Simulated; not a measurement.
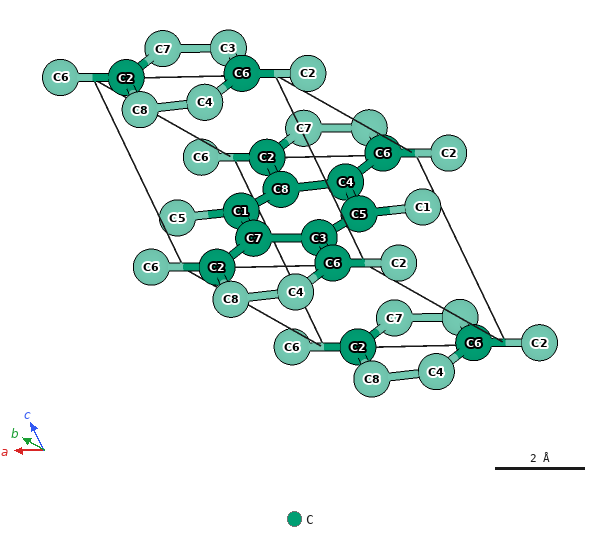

**Figure 1.** The structure as given in the input (ball-and-stick view of the cell of the calculation, seen at an oblique angle; neighbours outside the cell are drawn fainter; atoms are numbered from 1 in the order of the input). An atom can appear more than once, as a periodic image. Near neighbours in the periodic cell (some may lie outside the picture): C has 3 C at 1.28 to 1.52 Å.

## Single-point calculation, with input and output: C

System: C (P1, 8 atoms in the cell).
Method: DFT r2SCAN, scalar-relativistic, plane waves, PAW, no spin polarisation.

The structure derives from an entry of the Crystallography Open Database. It belongs to a series of runs on one base structure; here: all atoms moved at random (sigma 0.06 A a component). Figures and captions count atoms from 1; the log counts them from 0 in places.

### The input
```yaml
crystal:
  lattice:
    - [0.0, -4.2535130793, 0.0]
    - [-2.4558424083, -2.1267565396, -3.5617636613]
    - [2.4558424083, -2.1267565396, -3.5617636613]
  atoms:
    - { symbol: C, position: [0.8226409563, 0.493487462, 0.5121265715] }
    - { symbol: C, position: [0.8178760289, -0.0011736548, 0.0037999746] }
    - { symbol: C, position: [0.3325134074, 0.7342067482, 0.2599832564] }
    - { symbol: C, position: [0.3137902732, 0.2511060972, 0.7563811878] }
    - { symbol: C, position: [0.1826227911, 0.5025382896, 0.480211331] }
    - { symbol: C, position: [0.1667511329, 0.014349296, 0.0053829374] }
    - { symbol: C, position: [0.6830985723, 0.7478556339, 0.2592357794] }
    - { symbol: C, position: [0.680706838, 0.2576301278, 0.722878962] }
basis:
  ecutwfc: 500
kpoints:
  mp_grid: { grid: [8, 8, 8] }
hamiltonian:
  xc: r2scan
scf:
  occupations: { method: gaussian, width: 0.05 }
output:
  forces: true
  stress: true
  eigenvalues: true
  write_density: true
  write_potential: true
  elf: true
  volumetric_format: npy
```

Machine: 2 threads of Arm Neoverse V2, 24 GiB of memory available, shared host.

Command:
```bash
dft run input.yaml --threads 2 --pin off --max-ram 5120MiB --backend cpu --events-out ev --progress --plain --runs-dir out
```

### The program's output
```
Engine: dft, aarch64-unknown-linux-gnu
Pseudopotentials: kind: paw
Pseudopotential: C, paw, valence charge 4, recommended cutoff 500 eV (meta_gga), C.paw
Functional definition: r2SCAN
  parameter k0 = 0.174
  parameter k1 = 0.065
  parameter a1 = 4.9479
  exchange = r2scan_x(k0 = k0, k1 = k1, a1 = a1)
  correlation = r2scan_c
Crystal: 8 atoms, lattice volume = 74.412 Å³
Basis set: ecut = 500 eV, 1855 PW (Γ), exchange–correlation on 128×144×144 points (64 copies of the dense FFT grid, shifted against one another)
Bands: 24, of which v1, the nominal top of the filled ones, is band 16 counted from 1 (15 counted from 0)
Symmetry: 1 space group operations
Space group: P1 (ITA 1), of the structure as read, at distance tolerance 4.2e-5 Å
k-points: 260 of 512 (time reversal used)
Non-local potential: C, projectors of the file, l = 0: 2, l = 1: 2, l = 2: 1
PAW form: soft (Blöchl's): semilocal exchange-correlation on the pseudo side does not see the compensation charge
PAW frozen core: C, regenerated for the run's functional (the file was generated under x = pbe(κ = 0.804, μ = 0.2195149727645171), c = pbe(β = 0.06672455060314922))
PAW one-centre angular grid: C, 302 points (default); XC on 239 of its mesh's 2573 points in the sphere
Initial density: superposition of atomic densities (neutral atoms: chi_scale 0, normalization atom), corrected by the library's trained network
Initial wavefunctions: pseudopotential atomic-orbital guess
Functional: x = r2scan, c = r2scan; τ floored in thin density (d = 2e-4 eV/Å³)
SCF iter   1: F=—  HF=-2011.272331 eV  |F-HF|=—  |Δ(HF+E_count)|=         —  Δρ=7.46e-3  dr2=1.47e-2  dr2_τ=1.73e0  ethr=1.77e-3  ⟨swp⟩=6.0  Hψ=31023  notcnv=0  defer=70
preconditioner: auto → none  [insulator: Δε(μ)=0.359 eV  Ē_g=16.174 eV  σ=0.050 eV  W_gap=1.00  n_scr=14 (ndim 8)  ℏωp=24.4 eV  f_vac=0.052  D(μ)=0.00/eV (n_scr^D=0)  ε∞_Penn≈3.3]
SCF iter   2: F=—  HF=-2011.408438 eV  |F-HF|=—  |Δ(HF+E_count)|=   1.36e-1  Δρ=4.73e-3  dr2=5.50e-3  dr2_τ=3.84e-4  ethr=4.59e-5  ⟨swp⟩=2.1  Hψ=13923  notcnv=0  defer=707
SCF iter   3: F=—  HF=-2011.409086 eV  |F-HF|=—  |Δ(HF+E_count)|=   6.49e-4  Δρ=1.53e-3  dr2=2.59e-3  dr2_τ=2.69e-4  ethr=1.72e-5  ⟨swp⟩=2.2  Hψ=9847  notcnv=0  defer=707
SCF iter   4: F=—  HF=-2011.408473 eV  |F-HF|=—  |Δ(HF+E_count)|=   6.13e-4  Δρ=4.70e-4  dr2=8.57e-5  dr2_τ=6.82e-6  ethr=8.08e-6  ⟨swp⟩=2.1  Hψ=8722  notcnv=0  defer=707
SCF iter   5: F=—  HF=-2011.408459 eV  |F-HF|=—  |Δ(HF+E_count)|=   1.37e-5  Δρ=1.06e-4  dr2=5.50e-6  dr2_τ=8.52e-7  ethr=2.68e-7  ⟨swp⟩=2.0  Hψ=9033  notcnv=0  defer=707
SCF iter   6: F=—  HF=-2011.408460 eV  |F-HF|=—  |Δ(HF+E_count)|=   3.10e-7  Δρ=5.95e-5  dr2=1.13e-6  dr2_τ=1.32e-7  ethr=1.72e-8  ⟨swp⟩=2.1  Hψ=9607  notcnv=0  defer=707
SCF iter   7: F=-2011.408460 eV  HF=-2011.408460 eV  |F-HF|=1.43e-8  |Δ(HF+E_count)|=   1.46e-7  Δρ=7.32e-6  dr2=1.86e-8  dr2_τ=1.69e-9  ethr=3.13e-10  ⟨swp⟩=13.7  Hψ=51569  notcnv=0
SCF 1 converged in 7 iterations: F = -2011.408460 eV  dr2 = 1.86e-8
  greatest PAW one-centre occupation: 0.709 electrons in one spin orbital (limit 2), on the C atom at site 0 (counted from 0), in its partial waves of l = 0
SCF converged after 7 iterations
Free energy (F): -2011.408460 eV
Harris-Foulkes:  -2011.408460 eV  (|F-HF|=1.43e-8)
Internal energy: -2011.408460 eV  (E = F + TS)
E sigma→0 (E₀):  -2011.408460 eV
Fermi energy:    6.243540 eV
--- Per-component energies (eV) ---
  E_band       = -108.585106
  E_kinetic    = 729.408895
  E_local      = -1358.478601  (includes V_loc(G=0)·N_el)
  E_nonlocal   = 217.316853
  E_hartree    = 425.965226
  E_xc         = -377.989223
  E_vxc        = -523.695908  (∫ρ·V_xc dr)
  E_paw        = -807.409738  (= ΣΔE_a)
  E_vpaw       = -54.469148  (= ΣTr[D̂ρ^β])
  E_aug_tail   = 0.000037  (compensation charges beyond the density's cutoff)
  E_vtau       = 29.401875  (kinetic-family band-sum trace: ∫τ·v_τ [+ j·A + Jᵃ·Aᵃ] dr)
  E_ewald      = -840.023719
  E_core_change = -0.198190  (= ΣΔE_core)
  E_smearing   = -0.000000  (= −TS)
  E_closure    = -0.000000  (closes the sum)
  Σ components = -2011.408460   (vs F -2011.408460, Δ=0.00e0)
--- Forces (eV/Å), atoms counted from 1 ---
  atom   1  C     -5.84836720    -5.80095320     0.62621868
  atom   2  C     -2.19919788    -4.42778851    -0.06004185
  atom   3  C     -6.38194112    -4.38736354    -0.69500572
  atom   4  C     -3.58858986    -4.81975222     1.05656388
  atom   5  C      6.60171746     4.55971407    -1.02945512
  atom   6  C      3.35456752     4.04782755     0.88814017
  atom   7  C     -0.49330846     5.82021096     0.31084952
  atom   8  C      8.55510414     5.00809789    -1.09728913
  max |Σ_I F_I| component: 1.96e-5 eV/Å
--- Stress (GPa, compression-positive) ---
       18.157015       8.533194       1.890718
        8.533191       0.926892       0.845586
        1.890721       0.845588      -0.623325
  P = ⅓ Tr σ = 6.1535 GPa (61.535 kbar)
--- Band table (eV; the first three rows and the last of 260) ---
  k-point 0: bands = ["-14.6073", "-10.0112", "-9.9279", "-9.2888", "-6.8997", "-5.6351", "-5.3977", "-2.4547", "-2.3716", "-1.0187", "-0.9684", "1.4849", "2.6651", "3.0791", "3.1821", "5.0348", "8.5055", "8.9993", "9.4779", "10.5855", "12.8348", "13.4005", "16.9660", "17.8690"]
  k-point 1: bands = ["-14.5303", "-10.9501", "-9.3386", "-8.8294", "-6.8415", "-6.3192", "-4.5796", "-3.3492", "-1.5600", "-1.1033", "-0.9825", "1.2255", "1.9895", "2.8220", "4.3987", "4.8136", "8.0432", "8.5785", "10.2374", "11.0761", "13.1070", "13.8123", "16.9746", "17.5824"]
  k-point 2: bands = ["-14.3029", "-11.8427", "-9.1737", "-7.9302", "-6.8279", "-6.6394", "-4.1532", "-3.5615", "-2.1634", "-0.9294", "-0.2051", "0.5849", "1.0948", "3.1827", "4.1473", "5.6411", "7.0729", "8.6761", "11.1176", "12.2280", "13.7922", "14.9093", "16.8264", "17.1354"]
  k-point 259: bands = ["-13.0341", "-12.8990", "-9.1552", "-8.6399", "-8.5025", "-7.5248", "-1.5417", "-1.2276", "-0.2339", "-0.1174", "0.1115", "0.2257", "0.5676", "0.7059", "3.6688", "4.6325", "6.9307", "8.3594", "13.2766", "13.6684", "13.7670", "14.1076", "14.2734", "14.4690"]
```

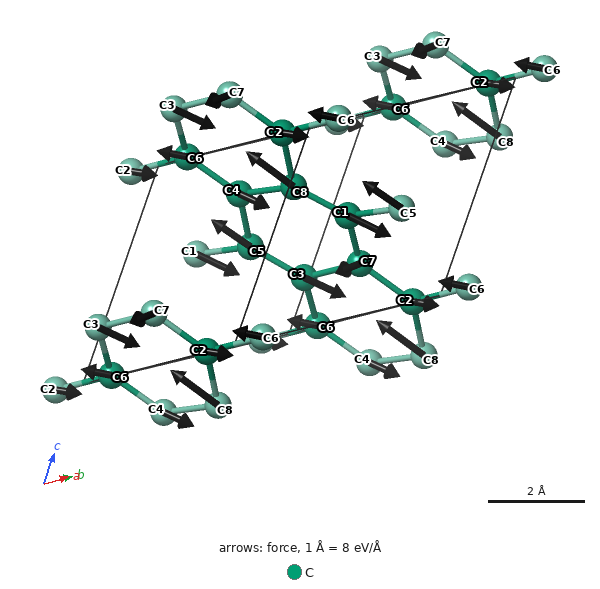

**Figure 2.** Forces on the atoms as black arrows (ball-and-stick view of the cell of the calculation, seen at an oblique angle; neighbours outside the cell are drawn fainter; atoms are numbered from 1 in the order of the input). The largest act on C8 (9.97 eV/Å); C1 (8.26 eV/Å); C5 (8.09 eV/Å); C3 (7.78 eV/Å), among others. The geometry is not a stationary point of this energy.

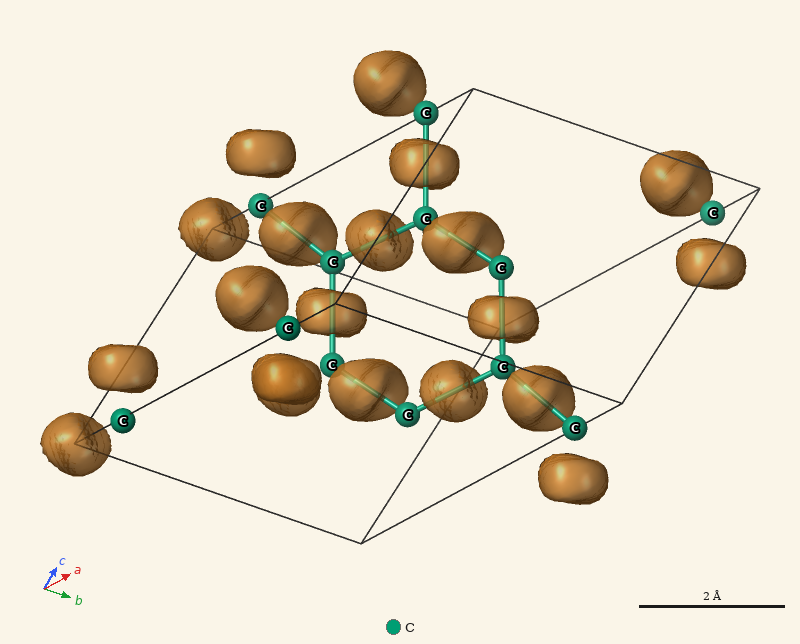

**Figure 3.** Isosurface of the electron localisation function at 0.75 (orange), seen at an oblique angle. Only the valence region is drawn (cores and ρ < 0.01 e/Å³ removed). Sticks mark near contacts. The outline is the cell set on symmetry axes. Along the contacts the grid gives the following. C–C (1.28 Å): the ELF peaks at about 0.95 between the atoms (inside overlapping PAW spheres, so only a guide) (a double or triple bond). C–C (1.34 Å): the ELF peaks at about 0.95 between the atoms (inside overlapping PAW spheres, so only a guide) (a double or triple bond). The fields are those of the smooth PAW valence density.

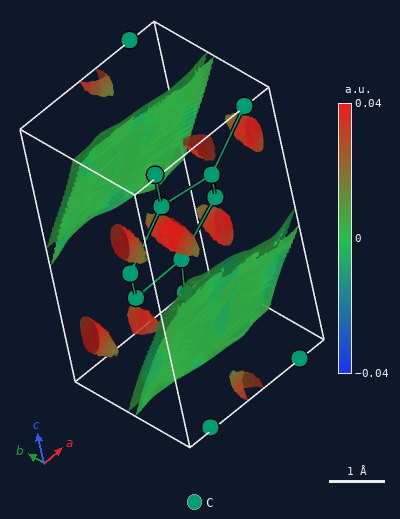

**Figure 4.** Non-covalent interaction (NCI) plot: the surface where the reduced density gradient is 0.6, for densities under 0.05 a.u., coloured by sign(λ₂)ρ; seen slightly off an axis. The outline is the cell set on symmetry axes. Sheets between layers or molecules: weak, van der Waals-like contact (green); inside the ring or cage of C: steric crowding (red) (×4).

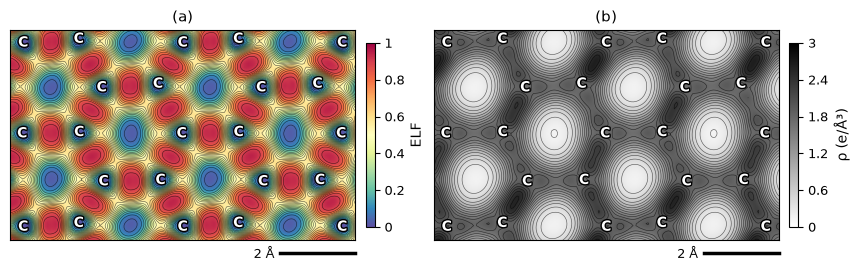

**Figure 5.** (a) electron localisation function; (b) valence pseudo-density on the (011) plane of the conventional cell. Atoms in the plane: C. C–C (1.28 Å): ρ is about 2.7 e/Å³ halfway, a local maximum along the line; the ELF peaks at about 0.95 between the atoms (inside overlapping PAW spheres, so only a guide) (a double or triple bond). C–C (1.34 Å): ρ is about 2.4 e/Å³ halfway, a local maximum along the line; the ELF peaks at about 0.95 between the atoms (inside overlapping PAW spheres, so only a guide) (a multiple bond by its length, whose ELF region spreads away from the axis). C–C (1.38 Å): ρ is about 2.2 e/Å³ halfway, a local maximum along the line; the ELF peaks at about 0.95 between the atoms, which marks localised, shared-pair bonding. Away from the nuclei the density in this plane falls to 0.14 e/Å³ at its lowest.

### Key numbers

```tsv
quantity	value
outcome	converged
space group (tolerance 0.01 Å)	P1 (1)
electrons treated	32
free energy	−2011.4085 eV
Fermi energy	6.244 eV
gap on the k-point mesh	0.35 eV
pressure	6.15 GPa
largest force (length of the vector)	9.974 eV/Å
wall time	54 s (CPU time 1.8 min)
peak memory	0.79 GiB
```
